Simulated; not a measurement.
# V_O (−1) in a 72-atom cell of SnO2 (P4_2/mnm)

How does the lattice of SnO2 (P4_2/mnm) respond to V_O at charge −1, and which states lie at the filling edge? The model is a cell of 72 host atoms with 1 O taken out.

Main program and level: unnamed code; plane-wave PAW DFT, r2SCAN; relaxation and single points of a defect supercell at fixed charge in a uniform background.

### 1. Starting point

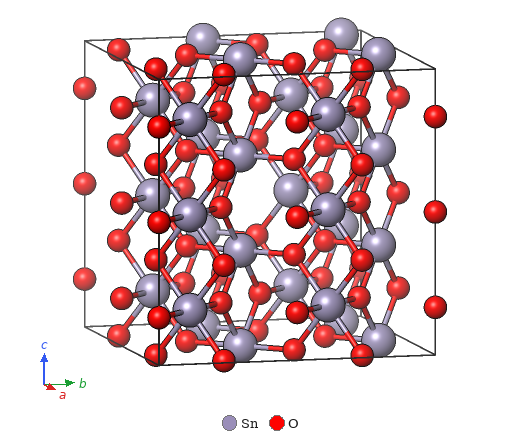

Start, viewed slightly off an axis; tin purple, oxygen red. Bonds to atoms that aren't drawn are left out. Some periodic images of atoms are drawn too.

The cell holds 71 atoms: 24 Sn and 47 O. Its edges and angles: a = 9.516 Å, b = 9.516 Å, c = 9.602 Å, α = 90.0°, β = 90.0°, γ = 90.0°. It derives from SnO2 (space group P4_2/mnm). Nearest the centre at fractional (0.403, 0.597, 0.500): Sn25 at 2.06 Å, Sn61 at 2.07 Å, Sn67 at 2.07 Å, O44 at 2.61 Å, O70 at 2.92 Å, O64 at 2.92 Å, O18 at 2.92 Å, O12 at 2.92 Å. The cell carries charge −1.

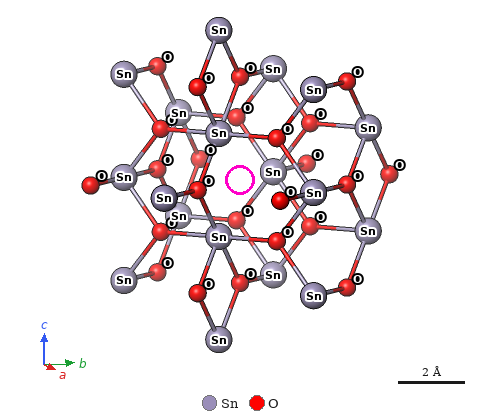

The atoms within 5 Å of the centre. A ring marks the centre wherever it is empty.

Screening for the image-charge correction: ε∞ = (4.60, 4.60, 4.91), ε0 = (13.48, 13.48, 10.42), from a response run on this crystal (DFPT, PBEsol) at that run's own cell.

The cell's shortest repeat is 9.5 Å.

Spin is on, and the cell's moment is fixed at 1 μB.

### 2. Relaxation, r2SCAN

Each atom starts 0.05 Å or so off its site in a random direction: a symmetric start keeps its symmetry, and would miss off-centre moves and Jahn–Teller distortions. Forces are taken at one point at (¼, ¼, ¼). The cell holds 1 electron more than the neutral one, with a uniform background that keeps it neutral on the whole. The electron count is odd, so at least one spin is unpaired; this run locks the moment at 1 μB.

The input, qm1_M1.relax/input.yaml:

```yaml
crystal:
  lattice:
    - [9.51550307, 0.0, 0.0]
    - [0.0, 9.51550307, 0.0]
    - [0.0, 0.0, 9.60204439]
  atoms:
    - { symbol: Sn, position: [0.25, 0.25, 0.16666667] }
    - { symbol: Sn, position: [0.0, 0.0, 0.0] }
    - { symbol: O, position: [0.09702862, 0.40297138, 0.16666667] }
    - { symbol: O, position: [0.40297138, 0.09702862, 0.16666667] }
    - { symbol: O, position: [0.15297138, 0.15297138, 0.0] }
    - { symbol: O, position: [0.34702862, 0.34702862, 0.0] }
    - { symbol: Sn, position: [0.25, 0.25, 0.5] }
    - { symbol: Sn, position: [0.0, 0.0, 0.33333333] }
    - { symbol: O, position: [0.09702862, 0.40297138, 0.5] }
    - { symbol: O, position: [0.40297138, 0.09702862, 0.5] }
    - { symbol: O, position: [0.15297138, 0.15297138, 0.33333333] }
    - { symbol: O, position: [0.34702862, 0.34702862, 0.33333333] }
    - { symbol: Sn, position: [0.25, 0.25, 0.83333333] }
    - { symbol: Sn, position: [0.0, 0.0, 0.66666667] }
    - { symbol: O, position: [0.09702862, 0.40297138, 0.83333333] }
    - { symbol: O, position: [0.40297138, 0.09702862, 0.83333333] }
    - { symbol: O, position: [0.15297138, 0.15297138, 0.66666667] }
    - { symbol: O, position: [0.34702862, 0.34702862, 0.66666667] }
    - { symbol: Sn, position: [0.25, 0.75, 0.16666667] }
    - { symbol: Sn, position: [0.0, 0.5, 0.0] }
    - { symbol: O, position: [0.09702862, 0.90297138, 0.16666667] }
    - { symbol: O, position: [0.40297138, 0.59702862, 0.16666667] }
    - { symbol: O, position: [0.15297138, 0.65297138, 0.0] }
    - { symbol: O, position: [0.34702862, 0.84702862, 0.0] }
    - { symbol: Sn, position: [0.25, 0.75, 0.5] }
    - { symbol: Sn, position: [0.0, 0.5, 0.33333333] }
    - { symbol: O, position: [0.09702862, 0.90297138, 0.5] }
    - { symbol: O, position: [0.15297138, 0.65297138, 0.33333333] }
    - { symbol: O, position: [0.34702862, 0.84702862, 0.33333333] }
    - { symbol: Sn, position: [0.25, 0.75, 0.83333333] }
    - { symbol: Sn, position: [0.0, 0.5, 0.66666667] }
    - { symbol: O, position: [0.09702862, 0.90297138, 0.83333333] }
    - { symbol: O, position: [0.40297138, 0.59702862, 0.83333333] }
    - { symbol: O, position: [0.15297138, 0.65297138, 0.66666667] }
    - { symbol: O, position: [0.34702862, 0.84702862, 0.66666667] }
    - { symbol: Sn, position: [0.75, 0.25, 0.16666667] }
    - { symbol: Sn, position: [0.5, 0.0, 0.0] }
    - { symbol: O, position: [0.59702862, 0.40297138, 0.16666667] }
    - { symbol: O, position: [0.90297138, 0.09702862, 0.16666667] }
    - { symbol: O, position: [0.65297138, 0.15297138, 0.0] }
    - { symbol: O, position: [0.84702862, 0.34702862, 0.0] }
    - { symbol: Sn, position: [0.75, 0.25, 0.5] }
    - { symbol: Sn, position: [0.5, 0.0, 0.33333333] }
    - { symbol: O, position: [0.59702862, 0.40297138, 0.5] }
    - { symbol: O, position: [0.90297138, 0.09702862, 0.5] }
    - { symbol: O, position: [0.65297138, 0.15297138, 0.33333333] }
    - { symbol: O, position: [0.84702862, 0.34702862, 0.33333333] }
    - { symbol: Sn, position: [0.75, 0.25, 0.83333333] }
    - { symbol: Sn, position: [0.5, 0.0, 0.66666667] }
    - { symbol: O, position: [0.59702862, 0.40297138, 0.83333333] }
    - { symbol: O, position: [0.90297138, 0.09702862, 0.83333333] }
    - { symbol: O, position: [0.65297138, 0.15297138, 0.66666667] }
    - { symbol: O, position: [0.84702862, 0.34702862, 0.66666667] }
    - { symbol: Sn, position: [0.75, 0.75, 0.16666667] }
    - { symbol: Sn, position: [0.5, 0.5, 0.0] }
    - { symbol: O, position: [0.59702862, 0.90297138, 0.16666667] }
    - { symbol: O, position: [0.90297138, 0.59702862, 0.16666667] }
    - { symbol: O, position: [0.65297138, 0.65297138, 0.0] }
    - { symbol: O, position: [0.84702862, 0.84702862, 0.0] }
    - { symbol: Sn, position: [0.75, 0.75, 0.5] }
    - { symbol: Sn, position: [0.5, 0.5, 0.33333333] }
    - { symbol: O, position: [0.59702862, 0.90297138, 0.5] }
    - { symbol: O, position: [0.90297138, 0.59702862, 0.5] }
    - { symbol: O, position: [0.65297138, 0.65297138, 0.33333333] }
    - { symbol: O, position: [0.84702862, 0.84702862, 0.33333333] }
    - { symbol: Sn, position: [0.75, 0.75, 0.83333333] }
    - { symbol: Sn, position: [0.5, 0.5, 0.66666667] }
    - { symbol: O, position: [0.59702862, 0.90297138, 0.83333333] }
    - { symbol: O, position: [0.90297138, 0.59702862, 0.83333333] }
    - { symbol: O, position: [0.65297138, 0.65297138, 0.66666667] }
    - { symbol: O, position: [0.84702862, 0.84702862, 0.66666667] }
  host:
    repeats: [2, 2, 3]
    atoms:
      - { symbol: Sn, position: [0.5, 0.5, 0.5] }
      - { symbol: Sn, position: [0.0, 0.0, 0.0] }
      - { symbol: O, position: [0.19405723, 0.80594277, 0.5] }
      - { symbol: O, position: [0.80594277, 0.19405723, 0.5] }
      - { symbol: O, position: [0.30594277, 0.30594277, 0.0] }
      - { symbol: O, position: [0.69405723, 0.69405723, 0.0] }
total_charge: -1
basis:
  ecutwfc: 500
  xc_grid: 2
hamiltonian:
  xc: r2scan
  pseudopotentials: { kind: paw, paw: { folder: soft_1 } }
kpoints:
  mp_grid: { grid: [1, 1, 1], shift: [0.25, 0.25, 0.25] }
magnetization:
  spin_polarized: true
  initial_magnetization: 1
  spin_locking: { lock_magnetization: hard }
scf:
  occupations: { method: fixed }
  max_iter: 60
output:
  forces: true
  charged_corrections:
    epsilon: [4.6, 4.6, 4.91]
    static_epsilon: [13.48, 13.48, 10.42]
    defect_position: [0.402971, 0.597029, 0.5]
relax:
  f_tol: 0.02
  max_steps: 80
  random_displacement: { amplitude: 0.05, seed: 6417 }
checkpoint:
  write: "../qm1_M1.relax.run"
  compress: false
  write_wavefunctions: true
  write_every: 100000
```

Started as:

```console
$ dft run input.yaml --threads 4 --pin off --max-ram 15073MiB --backend cpu --events-out ev --progress --plain --runs-dir out
```

Numbers of over 12 decimals in the logs are rounded to 6 here.

The program printed:

```text
[... repeated set-up lines and file paths are left out, and long positions are rounded to six places ...]
Warning: This run holds its total moment fixed (magnetization.spin_locking.lock_magnetization: hard) and mixes its density by anderson or broyden (scf.mixing.algorithm, typed or taken by auto). [...]
Engine: dft, aarch64-unknown-linux-gnu
Pseudopotentials: kind: paw
Pseudopotential: Sn, paw, valence charge 14, recommended cutoff 500 eV (meta_gga), soft_1/Sn.paw
Pseudopotential: O, paw, valence charge 6, recommended cutoff 500 eV (meta_gga), soft_1/O.paw
Functional definition: r2SCAN
  parameter k0 = 0.174
  parameter k1 = 0.065
  parameter a1 = 4.9479
  exchange = r2scan_x(k0 = k0, k1 = k1, a1 = a1)
  correlation = r2scan_c
Crystal: 71 atoms, lattice volume = 869.415 Å³
Basis set: ecut = 500 eV, 22119 PW (Γ), exchange–correlation on 144×144×144 points (8 copies of the dense FFT grid, shifted against one another)
Bands: 381, of which v1, the nominal top of the filled ones, is band 310 counted from 1 (309 counted from 0)
Symmetry: 1 space group operations
k-points: 1
Non-local potential: Sn, projectors of the file, l = 0: 2, l = 1: 2, l = 2: 2, l = 3: 1
Non-local potential: O, projectors of the file, l = 0: 2, l = 1: 2, l = 2: 1
PAW form: soft (Blöchl's): semilocal exchange-correlation on the pseudo side does not see the compensation charge
PAW frozen core: Sn, regenerated for the run's functional (the file was generated under x = pbe(κ = 0.804, μ = 0.219515), c = pbe(β = 0.066725))
PAW frozen core: O, regenerated for the run's functional (the file was generated under x = pbe(κ = 0.804, μ = 0.219515), c = pbe(β = 0.066725))
PAW one-centre angular grid: Sn, 590 points (default); XC on 160 Gauss nodes
PAW one-centre angular grid: O, 302 points (default); XC on 160 Gauss nodes
Initial density: superposition of atomic densities (chi_scale 0.1, normalization cell, long waves kept (reshape's long-wave potential 0.26 eV rms))
Starting moments: Σ|m| = 1 μB on 71 of 71 sites
Initial wavefunctions: pseudopotential atomic-orbital guess
Functional: x = r2scan, c = r2scan; τ floored in thin density (d = 2e-4 eV/Å³)
SCF iter   1: F=—  HF=-171648.130505 eV  |F-HF|=—  |Δ(HF+E_count)|=         —  Δρ=3.99e-2 (↑3.90e-2 ↓3.99e-2)  dr2=4.42e1  dr2_τ=1.50e0  dr2_m=8.19e-3  M=1.000 μB ∫|m|=1.012 μB  β_m=1.20  ethr=3.10e-3  ⟨swp⟩=4.0  Hψ=2441  notcnv=0  defer=138
preconditioner: auto → Resta (q_TF=auto, 2.578 Å⁻¹)  ε∞=3.2  [insulator: Δε(μ)=0.434 eV  Ē_g=21.039 eV  n_scr=250 (ndim 8)  ℏωp=31.3 eV  f_vac=0.000  ε∞_Penn≈3.2]
spin=Collinear: Resta preconditioning applied to the charge; magnetization (m = ρ↑ − ρ↓) channel mixes plain (no charge-response kernel on spin).
SCF iter   2: F=—  HF=-171645.465226 eV  |F-HF|=—  |Δ(HF+E_count)|=    2.67e0  Δρ=2.59e-2 (↑2.59e-2 ↓2.58e-2)  dr2=1.69e1  dr2_τ=1.19e-1  dr2_m=2.51e-4  M=1.000 μB ∫|m|=1.075 μB  β_m=1.20  ethr=3.10e-3  ⟨swp⟩=3.0  Hψ=1335  notcnv=0  defer=136  κ⁻¹=1.0e0(r=1)
SCF iter   3: F=—  HF=-171646.037686 eV  |F-HF|=—  |Δ(HF+E_count)|=   5.72e-1  Δρ=1.32e-2 (↑1.31e-2 ↓1.32e-2)  dr2=3.04e0  dr2_τ=4.34e-2  dr2_m=1.81e-4  M=1.000 μB ∫|m|=1.106 μB  β_m=1.20  ethr=2.73e-3  ⟨swp⟩=3.0  Hψ=1256  notcnv=0  defer=138  κ⁻¹=8.8e-2(r=2)
SCF iter   4: F=—  HF=-171646.393765 eV  |F-HF|=—  |Δ(HF+E_count)|=   3.56e-1  Δρ=6.31e-3 (↑6.31e-3 ↓6.26e-3)  dr2=5.74e-1  dr2_τ=1.48e-2  dr2_m=7.40e-5  M=1.000 μB ∫|m|=1.100 μB  β_m=1.20  ethr=4.92e-4  ⟨swp⟩=3.0  Hψ=1255  notcnv=0  defer=139  κ⁻¹=1.4e-2(r=3)
SCF iter   5: F=—  HF=-171646.499744 eV  |F-HF|=—  |Δ(HF+E_count)|=   1.06e-1  Δρ=1.27e-3 (↑1.27e-3 ↓1.22e-3)  dr2=3.05e-2  dr2_τ=6.48e-4  dr2_m=4.09e-5  M=1.000 μB ∫|m|=1.091 μB  β_m=1.20  ethr=9.28e-5  ⟨swp⟩=3.0  Hψ=1117  notcnv=0  defer=139  κ⁻¹=2.5e-4(r=4)
SCF iter   6: F=—  HF=-171646.516543 eV  |F-HF|=—  |Δ(HF+E_count)|=   1.68e-2  Δρ=5.49e-4 (↑4.87e-4 ↓5.49e-4)  dr2=3.95e-3  dr2_τ=1.18e-4  dr2_m=9.98e-5  M=1.000 μB ∫|m|=1.093 μB  β_m=1.20  ethr=4.92e-6  ⟨swp⟩=3.0  Hψ=1193  notcnv=0  defer=139  κ⁻¹=8.2e-5(r=5)
SCF iter   7: F=—  HF=-171646.519870 eV  |F-HF|=—  |Δ(HF+E_count)|=   3.33e-3  Δρ=2.40e-4 (↑2.40e-4 ↓2.38e-4)  dr2=9.98e-4  dr2_τ=2.45e-5  dr2_m=4.68e-6  M=1.000 μB ∫|m|=1.092 μB  β_m=1.20  ethr=6.38e-7  ⟨swp⟩=2.0  Hψ=1127  notcnv=0  defer=139  κ⁻¹=2.6e-5(r=6)
SCF iter   8: F=—  HF=-171646.520045 eV  |F-HF|=—  |Δ(HF+E_count)|=   1.74e-4  Δρ=9.73e-5 (↑9.73e-5 ↓9.41e-5)  dr2=2.08e-4  dr2_τ=3.78e-6  dr2_m=1.95e-6  M=1.000 μB ∫|m|=1.092 μB  β_m=1.20  ethr=1.61e-7  ⟨swp⟩=2.0  Hψ=1120  notcnv=0  defer=139  κ⁻¹=6.2e-6(r=7)
SCF iter   9: F=—  HF=-171646.520087 eV  |F-HF|=—  |Δ(HF+E_count)|=   4.23e-5  Δρ=3.08e-5 (↑3.08e-5 ↓3.00e-5)  dr2=2.40e-5  dr2_τ=2.98e-7  dr2_m=2.16e-7  M=1.000 μB ∫|m|=1.092 μB  β_m=1.20  ethr=3.36e-8  ⟨swp⟩=2.0  Hψ=1251  notcnv=0  defer=139  κ⁻¹=1.4e-6(r=8)
SCF iter  10: F=-171646.520100 eV  HF=-171646.520101 eV  |F-HF|=1.16e-6  |Δ(HF+E_count)|=   1.36e-5  Δρ=1.59e-5 (↑1.59e-5 ↓1.57e-5)  dr2=3.45e-6  dr2_τ=1.27e-7  dr2_m=1.50e-8  M=1.000 μB ∫|m|=1.092 μB  ethr=1.62e-9  ⟨swp⟩=4.0  Hψ=2258  notcnv=0
SCF 1 converged in 10 iterations: F = -171646.520100 eV  dr2 = 3.45e-6
[...]
NSCF: frozen V_eff on 1 k-points
the band table was solved once a step of the walk had ended and its energy, with any forces and stress, was formed, with the checks that follow a solve (3312 applications of the Hamiltonian). They found nothing against the state; [...]
iter 1 solved again at ethr=3.37e-12 eV; its pass at ethr=3.10e-3 eV (dr2=2.09e-8 eV) is discarded
SCF iter   1: F=—  HF=-171648.319688 eV  |F-HF|=—  |Δ(HF+E_count)|=         —  Δρ=1.09e-6 (↑1.09e-6 ↓1.04e-6)  dr2=2.08e-8  dr2_τ=3.90e-10  dr2_m=2.73e-10  M=1.000 μB ∫|m|=1.093 μB  β_m=1.20  ethr=3.37e-12  ⟨swp⟩=2.0  Hψ=2707  notcnv=0
SCF iter   2: F=-171648.319688 eV  HF=-171648.319688 eV  |F-HF|=2.52e-8  |Δ(HF+E_count)|=   2.37e-8  Δρ=7.85e-7 (↑7.85e-7 ↓7.64e-7)  dr2=1.16e-8  dr2_τ=2.04e-10  dr2_m=2.04e-11  M=1.000 μB ∫|m|=1.093 μB  ethr=3.35e-12  ⟨swp⟩=3.0  Hψ=1391  notcnv=0
SCF 7 converged in 2 iterations: F = -171648.319688 eV  dr2 = 1.16e-8
NSCF: frozen V_eff on 1 k-points
the band table was solved once a step of the walk had ended and its energy, with any forces and stress, was formed, with the checks that follow a solve (2425 applications of the Hamiltonian). They found nothing against the state; [...]
SCF converged after 2 iterations
Stability not checked: this state was not tested for a lower state beside it, because the mixer in use, unlike msr1, does not test its closes by its own steps (another_mixer; see scf.mixing.algorithm and scf.lower_state_search)
Magnetization: 1.0000 μB (310.0000 up, 309.0000 down)
Absolute magnetization: 1.0793 μB (∫|ρ↑−ρ↓|, with the PAW one-centre terms)
Spin contamination: 0.0007 ħ² per cell (⟨S²⟩ above its minimum at these occupations)
Per-site moments (μB) at R_I (Å): [(0.010509, 0.849095), (0.00903586, 0.848211), (0.00538181, 0.849095), [... 68 left out ...]
Free energy (F): -171648.319688 eV
Harris-Foulkes:  -171648.319688 eV  (|F-HF|=2.52e-8)
Internal energy: -171648.319688 eV  (E = F + TS)
E sigma→0 (E₀):  -171648.319688 eV
Fermi energy:    11.907326 (↑ 11.907326, ↓ 10.002906) eV
--- Per-component energies (eV) ---
  E_band       = -1963.496331
  E_kinetic    = 12102.423212
  E_local      = -38330.632351  (includes V_loc(G=0)·N_el)
  E_nonlocal   = 5925.791175
  E_hartree    = 17516.373705
  E_xc         = -6097.118157
  E_vxc        = -6828.030785  (∫ρ·V_xc dr)
  E_paw        = -113350.719651  (= ΣΔE_a)
  E_vpaw       = -10294.271169  (= ΣTr[D̂ρ^β])
  E_aug_tail   = 0.014465  (compensation charges beyond the density's cutoff)
  E_vtau       = 428.460887  (kinetic-family band-sum trace: ∫τ·v_τ [+ j·A + Jᵃ·Aᵃ] dr)
  E_ewald      = -49430.598562
  E_core_change = 16.146476  (= ΣΔE_core)
  E_smearing   = -0.000000  (= −TS)
  E_closure    = 0.000000  (closes the sum)
  E_deformation_potential = -17.544838  (in the stress; not in F)
  Σ components = -171648.319688   (vs F -171648.319688, Δ=0.00e0)
--- Forces (eV/Å), atoms counted from 1 ---
  atom   1  Sn    -0.00087340     0.00075731     0.00026657
  atom   2  Sn     0.00262784     0.00065503     0.00271951
  [... 9 atoms left out ...]
  atom  12  O      0.00031880    -0.00171164     0.00063755
  [... 5 atoms left out ...]
  atom  18  O      0.00001288     0.00363516    -0.00077482
  [... 6 atoms left out ...]
  atom  25  Sn     0.01672639    -0.01741180    -0.00085644
  [... 2 atoms left out ...]
  atom  28  O     -0.00583113    -0.00081532    -0.00677539
  [... 5 atoms left out ...]
  atom  34  O     -0.00692366    -0.00193841     0.00646761
  [... 9 atoms left out ...]
  atom  44  O     -0.00645658     0.00773876     0.00271378
  [... 16 atoms left out ...]
  atom  61  Sn    -0.00040308    -0.00135179     0.00108339
  [... 2 atoms left out ...]
  atom  64  O      0.00072529     0.00145335    -0.00003582
  [... 2 atoms left out ...]
  atom  67  Sn     0.00602204    -0.00625471     0.00791901
  [... 2 atoms left out ...]
  atom  70  O     -0.00473798    -0.00047105    -0.00144624
  [... 1 atom left out ...]
  max |Σ_I F_I| component: 1.37e-3 eV/Å
--- Charged-cell corrections in eV (Makov–Payne, q = -1.000 e, ε = [13.480, 13.480, 10.420]) ---
  F (periodic)     = -171648.319688  (uncorrected; the corrections below are reported, never added to it)
  E_corr1          = +0.171879  (monopole, q²α_M/2ε̄L, of the cell on which ε is isotropic)
  F Makov-Payne    = -171648.147808  (F + E_corr1; no measured alignment; for a localised charge, not one spread in a band: unchecked)
  no potential alignment in this run, which stands beside a crystal: run the host's input off dft write-host-input, and read the two finished runs by dft place-levels (neither reads a slab, a wire or a sheet, whose cell leaves a vacuum)
--- Band table (eV) ---
  k-point 0 ↑: bands = ["-12.7691", "-12.7585", "-12.7321", "-12.6686", [... 373 left out ...] "20.6678", "20.7883", "20.8235", "20.8399"]
  k-point 0 ↓: bands = ["-12.7582", "-12.7488", "-12.7239", "-12.6575", [... 373 left out ...] "20.7055", "20.8247", "20.8620", "20.8794"]
--- Relaxed structure (6 steps of the walk, 6 accepted, 0 SCFs on fresh bases) ---
  F+E_penalty+E_count = -171648.31968766 eV   max|allowed force component| = 1.742e-2 eV/Å
  atoms:
    - { symbol: Sn, position: [0.249758, 0.250523, 0.166788] }
    - { symbol: Sn, position: [-0.001001, 0.001382, 0.000198] }
    [... 9 atoms left out ...]
    - { symbol: O, position: [0.344179, 0.348701, 0.334964] }
    [... 5 atoms left out ...]
    - { symbol: O, position: [0.344934, 0.347778, 0.665564] }
    [... 6 atoms left out ...]
    - { symbol: Sn, position: [0.253038, 0.747362, 0.500326] }
    [... 2 atoms left out ...]
    - { symbol: O, position: [0.156044, 0.649941, 0.334035] }
    [... 5 atoms left out ...]
    - { symbol: O, position: [0.155826, 0.650027, 0.666241] }
    [... 9 atoms left out ...]
    - { symbol: O, position: [0.598110, 0.402209, 0.500087] }
    [... 16 atoms left out ...]
    - { symbol: Sn, position: [0.494366, 0.506040, 0.338818] }
    [... 2 atoms left out ...]
    - { symbol: O, position: [0.652457, 0.655472, 0.334903] }
    [... 2 atoms left out ...]
    - { symbol: Sn, position: [0.493771, 0.506618, 0.661042] }
    [... 2 atoms left out ...]
    - { symbol: O, position: [0.651934, 0.656128, 0.665491] }
    [... 1 atom left out ...]
```

Elapsed: 6 min, on 4 threads of Arm Neoverse V2, shared host; peak memory 4.8 GiB; 24 min of CPU time.

(Part 1 of 2 ends here.)

[Logs are printed without paths, hosts, clocks, repeated set-up lines and the standing remarks that a program may print on its own settings, such as how far it seeks lower states.]

[Hosts, paths, dates, database ids (printed as entryN), source tags and the programs' standing remarks are cut or masked in the printed files.]

[A defect's name tells the site on which it was built; relaxed atoms can leave that site.]

[For some hosts the program warned that the k-mesh of the response run may be too coarse for force constants and the static dielectric constant; such warnings are not shown here.]
